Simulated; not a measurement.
# Relaxation around an F interstitial in CaF₂

An F interstitial in CaF₂, a crystal with space group Fm3̄m: neutral, in a supercell of 82 atoms whose total spin moment was set to 1 μB. The atoms were relaxed with PBEsol.

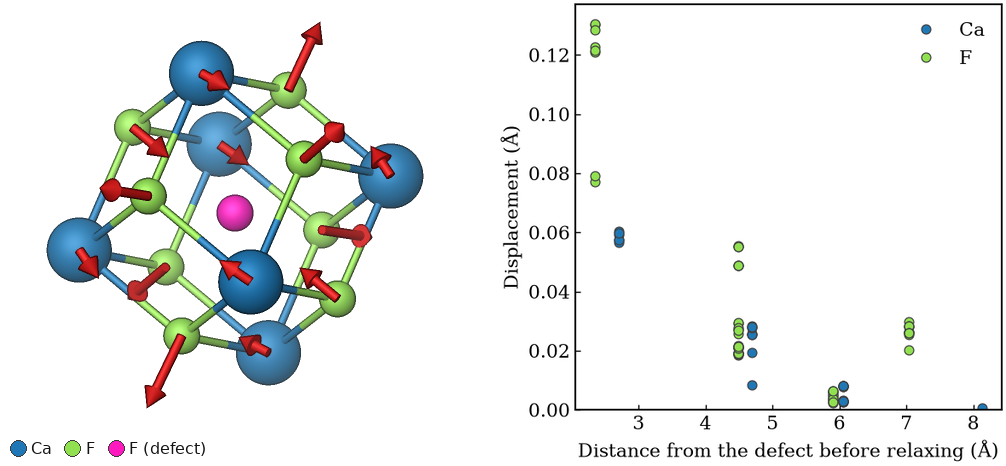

Left: the surroundings of the defect before relaxing, with arrows 11 times as long as the displacements. Right: how far each other atom moves.

The nearest neighbours of the F atom are eight F. Some of them move toward it and others away: F from 2.35 Å to 2.24–2.48 Å. The largest displacement of another atom is 0.13 Å; beyond 5.7 Å, half the shortest distance between a defect and its periodic image, no atom moves by more than 0.03 Å.

The run (relaxation of atoms, PBEsol, spin-polarised, Ca27F55, 82 atoms, k-mesh 1×1×1, cutoff 420 eV) took 10 min on 4 threads of Arm Neoverse V1, shared host.
